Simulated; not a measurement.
# Li2Mg(001) (R32 bulk, the cell from a database of computed structures, not from a measurement, 4 atomic planes (those closer than 0.6 Å count as one), 7 Å, Mg2Li-terminated) with one Pd in place of Li per surface cell (the only one of its kind in that plane of the cell): simulated STM

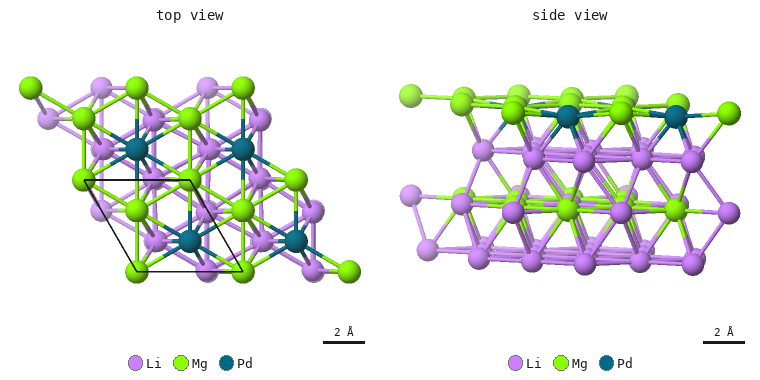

The relaxed structure from above and from the side.

Theory: DFT PBE, scalar-relativistic, plane waves, PAW. Cutoff 420 eV, 12 × 12 k-points, Gaussian smearing 0.1 eV, dipole correction. The slab is a cut without reconstruction beyond its cell, at the source's lattice constants, with its lower half held fixed and the rest relaxed. The defects repeat every 5.3 Å and interact, so states at the Fermi level and the work function belong to this dense array. No spin polarisation. The run warns that the functional's potential is rough in the thin density of the vacuum, where the tip is; weak contrasts and barriers may feel it.

Images follow the Tersoff–Hamann model: the current is the local density of the sample's states between the Fermi level and the bias, at the tip's centre. Bias windows are sharp sums over the levels of the k mesh.

```
CELL_PARAMETERS angstrom
5.29896 0.00000 0.00000
-2.64948 4.58903 0.00000
0.00000 0.00000 24.62243
ATOMIC_POSITIONS crystal
Li 0.33468 0.33333 0.34521
Li 0.66667 0.00135 0.34521
Li 0.99865 0.66532 0.34521
Mg 0.33333 0.66667 0.44802
Li 0.00000 0.00000 0.44831
Mg 0.66667 0.33333 0.44859
Li 0.98072 0.64580 0.55048
Li 0.35420 0.33492 0.55048
Li 0.66508 0.01928 0.55048
Mg 0.00000 0.00000 0.64788
Pd 0.66667 0.33333 0.63514
Mg 0.33333 0.66667 0.64849
```

The last single point, restarted from the relaxation's density, took 59 s on 2 threads of Arm Neoverse V1 (shared host), peak memory 1.1 GiB.

## 1. One image

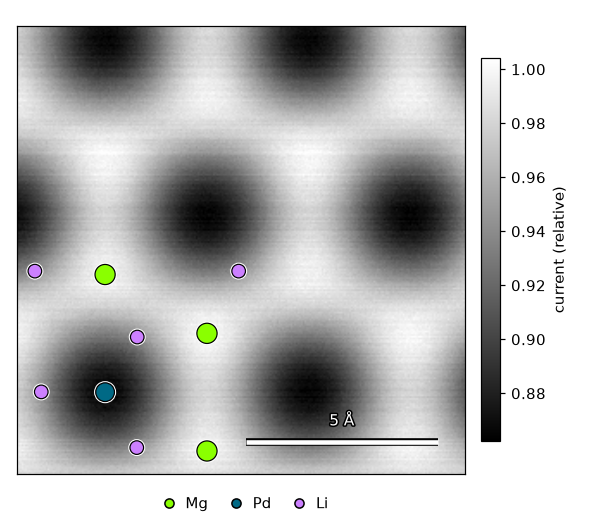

Constant-height image 4.5 Å above the topmost atom of this surface, sample bias −2.00 V. The atoms seen from above are drawn over one corner (deeper ones smaller). Noise was added to mimic a scan.

Q: What lies under the maxima and minima of this image?

A: The brightest spots lie over the top Mg atoms; the darkest points are over the Pd dopant. The brightest point carries 1.2 times the current of the darkest. So weak a contrast (1.15 times) depends on the k-mesh and on the tip.

## 2. Approach curves

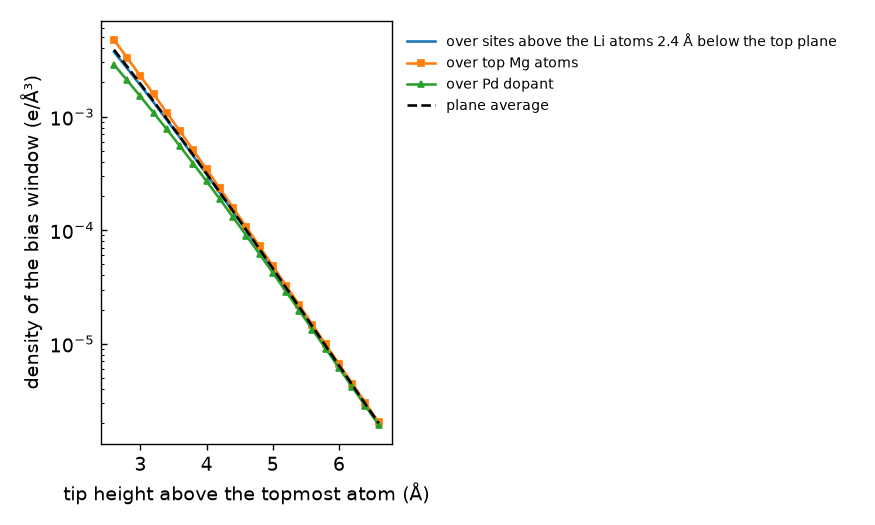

Approach curves over this surface at a sample bias of +1.50 V.

Q: How fast does the current decay, and what apparent barrier height does that imply?

A: Near 4 Å the plane average falls as exp(−1.88 z/Å), a factor of 6.5 per ångström, which gives an apparent barrier of 3.4 eV (0.952 eV Å² times the slope squared). The vacuum level lies 3.75 eV above zero bias. The upper edge of the window lies 2.25 eV under it. The apparent barrier is above 2.25 eV. At 4 Å the 0.50 eV of states nearest the upper edge carry 34 % of the density.

## 3. States by depth

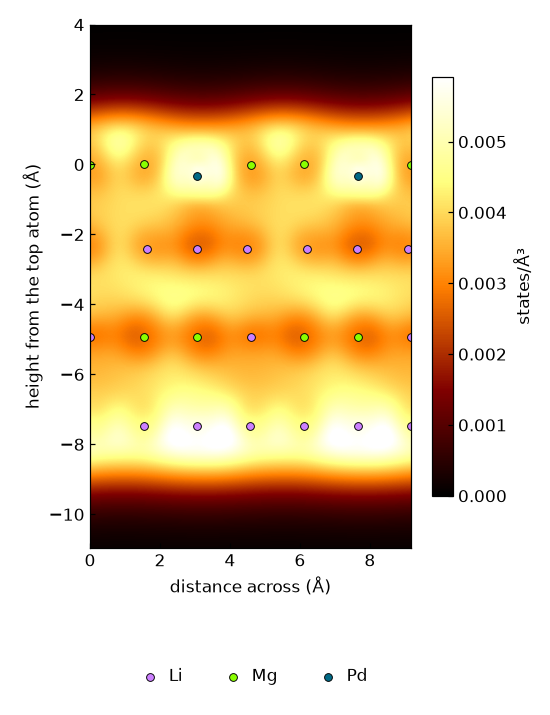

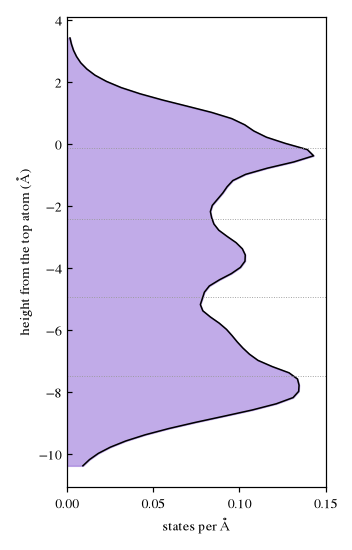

Density of all states between −0.25 and 0.00 eV (zero: the Fermi level) of this surface: side view, averaged along the second cell vector, and the full density summed over planes, the part near the nuclei included (dotted lines mark the atomic planes).

The first picture shows the smooth PAW orbitals' density alone; the shares below count all of it.

Q: How is this energy window spread over the atomic planes?

A: The window holds 1.1 states per cell. Shares by plane (space cut midway between planes), top to bottom: Mg2Pd 29 %, Li (3 atoms) 20 %, LiMg2 19 %, Li (3 atoms) 33 %; the outer planes' shares include the vacuum, and density in a gap between layers is shared out between the planes on either side.
